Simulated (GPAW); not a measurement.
# Mg: near-edge structure at the K edge

Mg, tetragonal, space group I4/mmm (No. 139), with a = 3.672 Å and c = 3.359 Å. The absorbing Mg atom has 14 Mg at 3.09 to 3.67 Å as nearest neighbours. The Mg K edge was computed with LDA in GPAW, from dipole transitions into the empty bands. One of the 8 atoms of the repeated cell carries a core hole, and the excited electron sits in the lowest empty state. The lines are broadened by a Gaussian of 0.9 eV full width that widens to 3.5 eV at 25 eV.

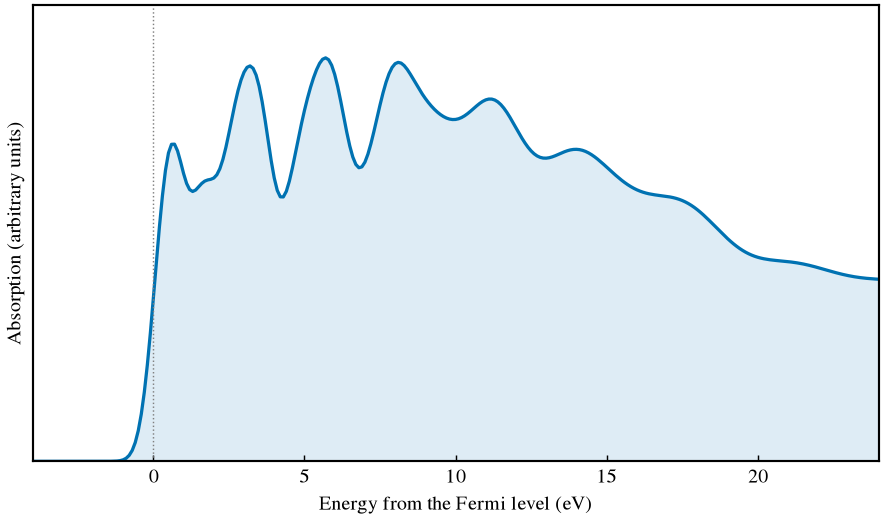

## Exercises

1. Which states does this edge probe?

## Answers

1. The curve maps the empty p states around the Mg atom, as the electron comes from a 1s level.

The holes repeat every 6.2 Å, close enough that they may still act on each other. At the upper end the intensity may be too low, as the partial waves used there are incomplete. This is not the usual form of Mg, which has the space group P6₃/mmc.

Measured cost of the runs behind these results (GPAW, LDA, Mg, cutoff 430 eV), all on 2 MPI ranks of Arm Neoverse V1, shared host:

| run | atoms | k-mesh | spectrum's k-mesh | empty bands | core hole | wall time |
| --- | --- | --- | --- | --- | --- | --- |
| SCF | 1 | 10×10×10 | – | – | – | 5.5 s |
| core-level spectrum | 8 | 4×4×4 | 5×5×5 | 111 | XCH | 2.6 min |
